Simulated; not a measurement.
# KBr (Fm-3m): V_Br, q = 0

One charge state (0) of a vacancy in KBr (Fm-3m), run in a cell of 54 host atoms with 1 Br taken out.

Method: plane-wave PAW DFT, PBEsol; relaxation and single points of a defect supercell.

### Step 1. Starting point

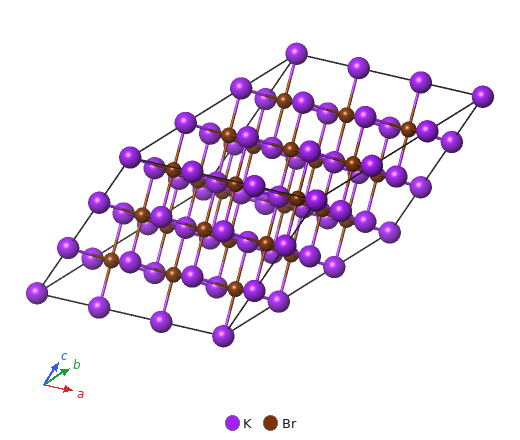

The starting structure, seen from a free direction (potassium purple, bromine brown). Bonds to atoms that aren't drawn are left out. Some periodic images of atoms are drawn too.

The cell holds 53 atoms: 27 K and 26 Br. Cell: a = 13.895 Å, b = 13.895 Å, c = 13.895 Å, α = 60.0°, β = 60.0°, γ = 60.0°. It derives from KBr (space group Fm-3m). Nearest the centre at fractional (0.500, 0.500, 0.500): K46 at 3.27 Å, K50 at 3.27 Å, K34 at 3.27 Å, K28 at 3.27 Å, K44 at 3.27 Å, K32 at 3.27 Å, Br10 at 4.63 Å, Br22 at 4.63 Å.

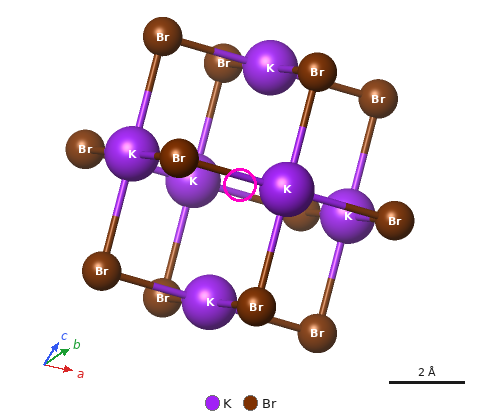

The atoms within 5 Å of the centre. A ring marks the centre wherever it is empty.

Coordinates:

```xyz
53
Lattice="0.0000 9.8249 9.8249 9.8249 0.0000 9.8249 9.8249 9.8249 0.0000" Properties=species:S:1:pos:R:3 pbc="T T T"
K     0.0000    0.0000    0.0000
Br    3.2750    3.2750    3.2750
K     3.2750    3.2750    0.0000
Br    6.5499    6.5499    3.2750
K     6.5499    6.5499    0.0000
Br    9.8249    9.8249    3.2750
K     3.2750    0.0000    3.2750
Br    6.5499    3.2750    6.5499
K     6.5499    3.2750    3.2750
Br    9.8249    6.5499    6.5499
K     9.8249    6.5499    3.2750
Br   13.0999    9.8249    6.5499
K     6.5499    0.0000    6.5499
Br    9.8249    3.2750    9.8249
K     9.8249    3.2750    6.5499
Br   13.0999    6.5499    9.8249
K    13.0999    6.5499    6.5499
Br   16.3748    9.8249    9.8249
K     0.0000    3.2750    3.2750
Br    3.2750    6.5499    6.5499
K     3.2750    6.5499    3.2750
Br    6.5499    9.8249    6.5499
K     6.5499    9.8249    3.2750
Br    9.8249   13.0999    6.5499
K     3.2750    3.2750    6.5499
Br    6.5499    6.5499    9.8249
K     6.5499    6.5499    6.5499
K     9.8249    9.8249    6.5499
Br   13.0999   13.0999    9.8249
K     6.5499    3.2750    9.8249
Br    9.8249    6.5499   13.0999
K     9.8249    6.5499    9.8249
Br   13.0999    9.8249   13.0999
K    13.0999    9.8249    9.8249
Br   16.3748   13.0999   13.0999
K     0.0000    6.5499    6.5499
Br    3.2750    9.8249    9.8249
K     3.2750    9.8249    6.5499
Br    6.5499   13.0999    9.8249
K     6.5499   13.0999    6.5499
Br    9.8249   16.3748    9.8249
K     3.2750    6.5499    9.8249
Br    6.5499    9.8249   13.0999
K     6.5499    9.8249    9.8249
Br    9.8249   13.0999   13.0999
K     9.8249   13.0999    9.8249
Br   13.0999   16.3748   13.0999
K     6.5499    6.5499   13.0999
Br    9.8249    9.8249   16.3748
K     9.8249    9.8249   13.0999
Br   13.0999   13.0999   16.3748
K    13.0999   13.0999   13.0999
Br   16.3748   16.3748   16.3748
```

Known beforehand: the electronic dielectric constant, 2.62, and the static one, 5.31, from a response run on this crystal (DFPT, PBEsol) at that run's own cell.

The cell's shortest repeat is 13.9 Å.

The total moment is held at 1 μB.

### Step 2. Relaxing the atoms, PBEsol

Random displacements of about 0.05 Å break the site symmetry at the start, so that the relaxation can reach a distorted minimum if there is one. Forces are taken at one point at (¼, ¼, ¼). The electron count is odd, so at least one spin is unpaired; this run locks the moment at 1 μB.

Contents of q0_M1.relax/input.yaml:

```yaml
crystal:
  lattice:
    - [0.0, 3.27496591, 3.27496591]
    - [3.27496591, 0.0, 3.27496591]
    - [3.27496591, 3.27496591, 0.0]
  atoms:
    - { symbol: K, position: [0.0, 0.0, 0.0] }
    - { symbol: Br, position: [0.5, 0.5, 0.5] }
  supercell: [3, 3, 3]
  defects: [{ vacancy: 27 }]
basis:
  ecutwfc: 420
  xc_grid: 2
hamiltonian:
  xc: pbesol
  pseudopotentials: { kind: paw, paw: { folder: soft_1 }, xc_functional: pbe }
kpoints:
  mp_grid: { grid: [1, 1, 1], shift: [0.25, 0.25, 0.25] }
magnetization:
  spin_polarized: true
  initial_magnetization: 1
  spin_locking: { lock_magnetization: hard }
scf:
  occupations: { method: fixed }
  max_iter: 60
output:
  forces: true
  charged_corrections: { epsilon: 2.62, static_epsilon: 5.31 }
relax:
  f_tol: 0.02
  max_steps: 80
  random_displacement: { amplitude: 0.05, seed: 6244 }
checkpoint:
  write: "../q0_M1.relax.run"
  compress: false
  write_wavefunctions: true
  write_every: 100000
```

Started as:

```bash
> dft run input.yaml --threads 4 --pin off --max-ram 15073MiB --backend cpu --events-out ev --progress --plain --runs-dir out
```

Numbers of over 12 decimals in the logs are rounded to 6 here.

Output:

```text
[... repeated set-up lines and file paths are left out, and long positions are rounded to six places ...]
Engine: dft, aarch64-unknown-linux-gnu
Pseudopotentials: kind: paw
Pseudopotential: K, paw, valence charge 9, recommended cutoff 420 eV (normal), soft_1/K.paw
Pseudopotential: Br, paw, valence charge 7, recommended cutoff 420 eV (normal), soft_1/Br.paw
Functional definition: PBEsol
  exchange = pbesol_x
  correlation = pbesol_c
Crystal: 53 atoms, lattice volume = 1896.768 Å³
Basis set: ecut = 420 eV, 37117 PW (Γ), exchange–correlation on 192×192×192 points (8 copies of the dense FFT grid, shifted against one another)
Bands: 266, of which v1, the nominal top of the filled ones, is band 213 counted from 1 (212 counted from 0)
Symmetry: 1 space group operations
k-points: 1
Non-local potential: K, projectors of the file, l = 0: 3, l = 1: 2, l = 2: 2
Non-local potential: Br, projectors of the file, l = 0: 2, l = 1: 2, l = 2: 2
PAW form: soft (Blöchl's): semilocal exchange-correlation on the pseudo side does not see the compensation charge
PAW frozen core: K, regenerated for the run's functional, and the local potential with it (the file was generated under x = pbe(κ = 0.804, μ = 0.219515), c = pbe(β = 0.066725))
PAW frozen core: Br, regenerated for the run's functional, and the local potential with it (the file was generated under x = pbe(κ = 0.804, μ = 0.219515), c = pbe(β = 0.066725))
PAW one-centre angular grid: K, 110 points (default); XC on 64 Gauss nodes
PAW one-centre angular grid: Br, 110 points (default); XC on 64 Gauss nodes
Initial density: superposition of atomic densities (chi_scale 0.1, normalization cell, long waves kept (reshape's long-wave potential 0.21 eV rms))
Starting moments: Σ|m| = 1 μB on 53 of 53 sites
Initial wavefunctions: pseudopotential atomic-orbital guess
Functional: x = pbesol(κ = 0.804, μ = 0.123457), c = pbesol(β = 0.046)
SCF iter   1: F=—  HF=-112189.718258 eV  |F-HF|=—  |Δ(HF+E_count)|=         —  Δρ=1.81e-2 (↑1.77e-2 ↓1.81e-2)  dr2=4.33e1  dr2_m=2.31e-2  M=1.000 μB ∫|m|=1.010 μB  β_m=0.30  ethr=3.10e-3  ⟨swp⟩=6.0  Hψ=1542  notcnv=0  defer=100
preconditioner: auto → Resta (q_TF=auto, 2.126 Å⁻¹)  ε∞=3.5  [insulator: Δε(μ)=1.448 eV  Ē_g=6.697 eV  n_scr=330 (ndim 8)  ℏωp=10.7 eV  f_vac=0.001  ε∞_Penn≈3.5]
spin=Collinear: Resta preconditioning applied to the charge; magnetization (m = ρ↑ − ρ↓) channel mixes plain (no charge-response kernel on spin).
SCF iter   2: F=—  HF=-112178.700182 eV  |F-HF|=—  |Δ(HF+E_count)|=    1.10e1  Δρ=1.08e-2 (↑1.04e-2 ↓1.08e-2)  dr2=1.72e1  dr2_m=1.22e-2  M=1.000 μB ∫|m|=1.007 μB  β_m=0.54  ethr=3.10e-3  ⟨swp⟩=3.5  Hψ=1003  notcnv=0  defer=101
SCF iter   3: F=—  HF=-112171.463915 eV  |F-HF|=—  |Δ(HF+E_count)|=    7.24e0  Δρ=2.72e-3 (↑2.69e-3 ↓2.72e-3)  dr2=8.09e-1  dr2_m=2.78e-4  M=1.000 μB ∫|m|=1.012 μB  β_m=0.77  ethr=3.10e-3  ⟨swp⟩=3.5  Hψ=1161  notcnv=0  defer=101
SCF iter   4: F=—  HF=-112171.415476 eV  |F-HF|=—  |Δ(HF+E_count)|=   4.84e-2  Δρ=5.60e-4 (↑5.55e-4 ↓5.60e-4)  dr2=4.54e-2  dr2_m=2.12e-5  M=1.000 μB ∫|m|=1.019 μB  β_m=0.78  ethr=1.90e-4  ⟨swp⟩=4.5  Hψ=934  notcnv=0  defer=103
SCF iter   5: F=—  HF=-112171.433357 eV  |F-HF|=—  |Δ(HF+E_count)|=   1.79e-2  Δρ=1.93e-4 (↑1.93e-4 ↓1.91e-4)  dr2=4.52e-3  dr2_m=4.68e-7  M=1.000 μB ∫|m|=1.019 μB  β_m=0.89  ethr=1.07e-5  ⟨swp⟩=5.5  Hψ=686  notcnv=0  defer=103
SCF iter   6: F=—  HF=-112171.439821 eV  |F-HF|=—  |Δ(HF+E_count)|=   6.46e-3  Δρ=4.14e-5 (↑4.14e-5 ↓4.06e-5)  dr2=1.78e-4  dr2_m=2.51e-7  M=1.000 μB ∫|m|=1.018 μB  β_m=0.94  ethr=1.06e-6  ⟨swp⟩=2.5  Hψ=927  notcnv=0  defer=103
SCF iter   7: F=—  HF=-112171.440229 eV  |F-HF|=—  |Δ(HF+E_count)|=   4.07e-4  Δρ=1.06e-5 (↑1.05e-5 ↓1.06e-5)  dr2=1.50e-5  dr2_m=4.43e-9  M=1.000 μB ∫|m|=1.018 μB  β_m=0.97  ethr=4.19e-8  ⟨swp⟩=2.0  Hψ=756  notcnv=0  defer=103
SCF iter   8: F=-112171.440213 eV  HF=-112171.440217 eV  |F-HF|=4.13e-6  |Δ(HF+E_count)|=   1.14e-5  Δρ=3.61e-6 (↑3.38e-6 ↓3.61e-6)  dr2=1.13e-6  dr2_m=9.23e-9  M=1.000 μB ∫|m|=1.018 μB  ethr=2.35e-9  ⟨swp⟩=3.5  Hψ=1339  notcnv=0
SCF 1 converged in 8 iterations: F = -112171.440213 eV  dr2 = 1.13e-6
  greatest PAW one-centre occupation: 0.987 electrons in one spin orbital (limit 2), on the K atom at site 43 (counted from 0), in its partial waves of l = 0
relax step   1: F+E_penalty+E_count = -112171.44021312 eV  Δ(F+E_penalty+E_count) = +0.000e0 eV  max|allowed force component| = 1.224e-1 eV/Å  Δτ_max = 0.0000 Å  (8 SCF iters, dr2 threshold 1.00e-5 eV, accepted)
[... the SCF cycles and remarks between the steps are left out from here to the last step ...]
relax step   2: F+E_penalty+E_count = -112171.52404736 eV  Δ(F+E_penalty+E_count) = -8.383e-2 eV  max|allowed force component| = 5.792e-2 eV/Å  Δτ_max = 0.0424 Å  (6 SCF iters, dr2 threshold 9.36e-7 eV, accepted)
SCF iter   1: F=—  HF=-112171.557902 eV  |F-HF|=—  |Δ(HF+E_count)|=         —  Δρ=4.87e-4 (↑4.68e-4 ↓4.87e-4)  dr2=2.65e-2  dr2_m=1.09e-5  M=1.000 μB ∫|m|=1.019 μB  β_m=0.30  ethr=1.11e-4  ⟨swp⟩=5.0  Hψ=1038  notcnv=0  defer=103
SCF iter   2: F=—  HF=-112171.552357 eV  |F-HF|=—  |Δ(HF+E_count)|=   5.55e-3  Δρ=3.03e-4 (↑2.90e-4 ↓3.03e-4)  dr2=1.11e-2  dr2_m=4.78e-6  M=1.000 μB ∫|m|=1.019 μB  β_m=0.56  ethr=6.25e-6  ⟨swp⟩=2.0  Hψ=571  notcnv=0  defer=103
SCF iter   3: F=—  HF=-112171.548961 eV  |F-HF|=—  |Δ(HF+E_count)|=   3.40e-3  Δρ=9.29e-5 (↑9.29e-5 ↓8.91e-5)  dr2=3.83e-4  dr2_m=2.64e-7  M=1.000 μB ∫|m|=1.019 μB  β_m=0.78  ethr=2.61e-6  ⟨swp⟩=2.0  Hψ=757  notcnv=0  defer=103
SCF iter   4: F=—  HF=-112171.548950 eV  |F-HF|=—  |Δ(HF+E_count)|=   1.12e-5  Δρ=3.77e-5 (↑3.65e-5 ↓3.77e-5)  dr2=1.80e-4  dr2_m=5.41e-8  M=1.000 μB ∫|m|=1.019 μB  β_m=0.69  ethr=9.01e-8  ⟨swp⟩=2.0  Hψ=861  notcnv=0  defer=103
SCF iter   5: F=—  HF=-112171.548919 eV  |F-HF|=—  |Δ(HF+E_count)|=   3.05e-5  Δρ=1.66e-5 (↑1.64e-5 ↓1.66e-5)  dr2=3.21e-5  dr2_m=8.46e-9  M=1.000 μB ∫|m|=1.019 μB  β_m=0.85  ethr=4.23e-8  ⟨swp⟩=2.0  Hψ=755  notcnv=0  defer=102
SCF iter   6: F=—  HF=-112171.548461 eV  |F-HF|=—  |Δ(HF+E_count)|=   4.58e-4  Δρ=1.37e-6 (↑1.36e-6 ↓1.37e-6)  dr2=2.44e-7  dr2_m=3.59e-10  M=1.000 μB ∫|m|=1.019 μB  β_m=0.84  ethr=7.55e-9  ⟨swp⟩=2.0  Hψ=755  notcnv=0  defer=101
SCF iter   7: F=-112171.548461 eV  HF=-112171.548461 eV  |F-HF|=1.59e-8  |Δ(HF+E_count)|=   2.11e-8  Δρ=4.42e-7 (↑4.16e-7 ↓4.42e-7)  dr2=1.85e-8  dr2_m=6.83e-11  M=1.000 μB ∫|m|=1.019 μB  ethr=2.35e-11  ⟨swp⟩=4.5  Hψ=1391  notcnv=0
SCF 3 converged in 7 iterations: F = -112171.548461 eV  dr2 = 1.85e-8
relax step   3: F+E_penalty+E_count = -112171.54846115 eV  Δ(F+E_penalty+E_count) = -2.441e-2 eV  max|allowed force component| = 3.326e-3 eV/Å  Δτ_max = 0.0310 Å  (7 SCF iters, accepted)
NSCF: frozen V_eff on 1 k-points
the search or the solves at the SCF's close may have found levels that the self-consistency loop had missed (the run counts none). By its estimate they hold under 1e-12 electrons; where the run keeps them, the occupations were computed again with them
the band table was solved once a step of the walk had ended and its energy, with any forces and stress, was formed, with the checks that follow a solve (2728 applications of the Hamiltonian). They found nothing against the state; [...]
SCF converged after 7 iterations
Stability checked in part: among states of this total moment the steps that led to this state did not find it unstable. No probe was made; neither looks for a lower state of another moment (fixed_total_moment; see scf.lower_state_search)
Magnetization: 1.0000 μB (213.0000 up, 212.0000 down)
Absolute magnetization: 1.0207 μB (∫|ρ↑−ρ↓|, with the PAW one-centre terms)
Spin contamination: 0.0004 ħ² per cell (⟨S²⟩ above its minimum at these occupations)
Per-site moments (μB) at R_I (Å): [(0.00106177, 1.347305), (0.000173039, 1.349899), (0.00125162, 1.350180), [... 50 left out ...]
Free energy (F): -112171.548461 eV
Harris-Foulkes:  -112171.548461 eV  (|F-HF|=1.59e-8)
Internal energy: -112171.548461 eV  (E = F + TS)
E sigma→0 (E₀):  -112171.548461 eV
Fermi energy:    4.769943 (↑ 4.769943, ↓ 0.984018) eV
--- Per-component energies (eV) ---
  E_band       = -3576.001967
  E_kinetic    = 10317.200654
  E_local      = -22146.616498  (includes V_loc(G=0)·N_el)
  E_nonlocal   = 1714.801487
  E_hartree    = 7386.619080
  E_xc         = -8695.650480
  E_vxc        = -7289.268086  (∫ρ·V_xc dr)
  E_paw        = -79566.847563  (= ΣΔE_a)
  E_vpaw       = -945.357023  (= ΣTr[D̂ρ^β])
  E_aug_tail   = -0.000150  (compensation charges beyond the density's cutoff)
  E_ewald      = -21186.366939
  E_core_change = 5.311946  (= ΣΔE_core)
  E_smearing   = -0.000000  (= −TS)
  E_closure    = 0.000000  (closes the sum)
  Σ components = -112171.548461   (vs F -112171.548461, Δ=0.00e0)
--- Forces (eV/Å), atoms counted from 1 ---
  atom   1  K      0.00106557    -0.00164949     0.00116386
  atom   2  Br    -0.00138635    -0.00132342    -0.00084777
  [... 25 atoms left out ...]
  atom  28  K     -0.00221738    -0.00258751    -0.00011351
  [... 2 atoms left out ...]
  atom  31  Br    -0.00052131     0.00113061    -0.00286673
  atom  32  K      0.00047378    -0.00115456     0.00105880
  [... 1 atom left out ...]
  atom  34  K     -0.00014301    -0.00116041    -0.00018279
  [... 4 atoms left out ...]
  atom  39  Br    -0.00107150    -0.00091914    -0.00066222
  [... 3 atoms left out ...]
  atom  43  Br     0.00096296     0.00049744    -0.00233748
  atom  44  K     -0.00113684     0.00166999     0.00278451
  atom  45  Br    -0.00142105     0.00332658     0.00014175
  atom  46  K      0.00277144    -0.00140879     0.00081636
  [... 3 atoms left out ...]
  atom  50  K      0.00161257    -0.00220945     0.00166282
  [... 3 atoms left out ...]
  max |Σ_I F_I| component: 2.49e-5 eV/Å
--- Band table (eV) ---
  k-point 0 ↑: bands = ["-26.6306", "-26.6292", "-26.6286", "-26.6280", [... 258 left out ...] "8.8108", "8.8110", "8.8986", "8.9667"]
  k-point 0 ↓: bands = ["-26.6210", "-26.6196", "-26.6190", "-26.6184", [... 258 left out ...] "8.8569", "8.8572", "8.9392", "9.0043"]
--- Relaxed structure (3 steps of the walk, 3 accepted, 0 SCFs on fresh bases) ---
  F+E_penalty+E_count = -112171.54846115 eV   max|allowed force component| = 3.326e-3 eV/Å
  atoms:
    - { symbol: K, position: [7.385032683105028e-5, -0.000205, -0.000149] }
    - { symbol: Br, position: [0.166585, 0.166643, 0.166435] }
    [... 25 atoms left out ...]
    - { symbol: K, position: [0.331541, 0.331299, 0.668367] }
    [... 2 atoms left out ...]
    - { symbol: Br, position: [0.500059, 0.832781, 0.166961] }
    - { symbol: K, position: [0.331522, 0.668197, 0.331361] }
    [... 1 atom left out ...]
    - { symbol: K, position: [0.331512, 0.668434, 0.668323] }
    [... 4 atoms left out ...]
    - { symbol: Br, position: [0.832841, 0.167240, 0.499696] }
    [... 3 atoms left out ...]
    - { symbol: Br, position: [0.832772, 0.499969, 0.166871] }
    - { symbol: K, position: [0.668270, 0.331406, 0.331275] }
    - { symbol: Br, position: [0.832643, 0.500129, 0.499704] }
    - { symbol: K, position: [0.668715, 0.331282, 0.668240] }
    [... 3 atoms left out ...]
    - { symbol: K, position: [0.668591, 0.668310, 0.331308] }
    [... 3 atoms left out ...]
```

The job ended after 2.3 min (4 threads of Arm Neoverse V1, shared host; peak memory 5 GiB).

Step by step:

| step | energy less that of the first step (eV) | largest force component (eV/Å) |
| --- | --- | --- |
| 1 | 0.0000 | 0.1224 |
| 2 | -0.0838 | 0.0579 |
| 3 | -0.1082 | 0.0033 |

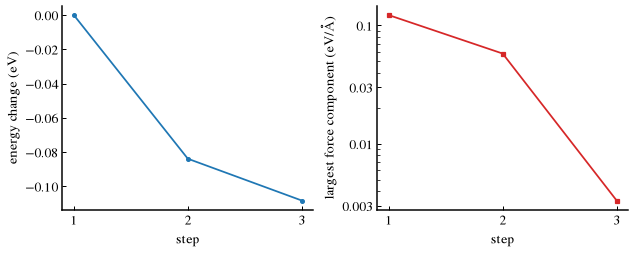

Energy and largest force along the relaxation.

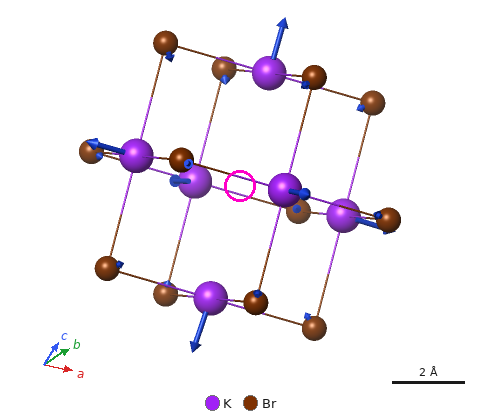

Displacements in the relaxation from the typed sites near the centre, exaggerated, the mean shift taken out; the longest in the cell stands for 0.04 Å. A ring marks the centre wherever it is empty.

The atoms that moved most (Å, from the sites as typed, ahead of the random displacement, the mean shift of all atoms taken out):

| atom | dx | dy | dz | length |
| --- | --- | --- | --- | --- |
| K46 | -0.002 | 0.038 | 0.001 | 0.038 |
| K34 | 0.037 | 0.001 | 0.001 | 0.037 |
| K28 | 0.000 | 0.002 | -0.037 | 0.037 |
| K50 | -0.001 | 0.002 | 0.036 | 0.036 |
| K44 | -0.036 | -0.002 | -0.002 | 0.036 |
| K32 | -0.001 | -0.034 | -0.002 | 0.035 |
| Br24 | -0.001 | -0.006 | 0.008 | 0.010 |
| Br16 | -0.007 | 0.006 | 0.000 | 0.009 |

The largest force component ends at 0.0033 eV/Å, within the tolerance of 0.02 eV/Å. The energy fell by 0.11 eV, counted from the randomly displaced start.

Neighbours of the ideal centre at the end:

| atom | distance (Å) |
| --- | --- |
| K34 | 3.309 |
| K50 | 3.310 |
| K46 | 3.311 |
| K32 | 3.312 |
| K28 | 3.313 |
| K44 | 3.314 |
| Br29 | 4.619 |
| Br24 | 4.621 |
| Br45 | 4.621 |
| Br12 | 4.621 |
| Br33 | 4.621 |
| Br16 | 4.622 |
| Br39 | 4.624 |
| Br31 | 4.626 |
| Br43 | 4.626 |
| Br10 | 4.628 |

(Continued in part 2 of 2.)

[Logs are printed without paths, hosts, clocks, repeated set-up lines and the standing remarks that a program may print on its own settings, such as how far it seeks lower states.]

[Hosts, paths, dates, database ids (printed as entryN), source tags and the programs' standing remarks are cut or masked in the printed files.]

[A defect's name tells the site on which it was built; relaxed atoms can leave that site.]

[For some hosts the program warned that the k-mesh of the response run may be too coarse for force constants and the static dielectric constant; such warnings are not shown here.]
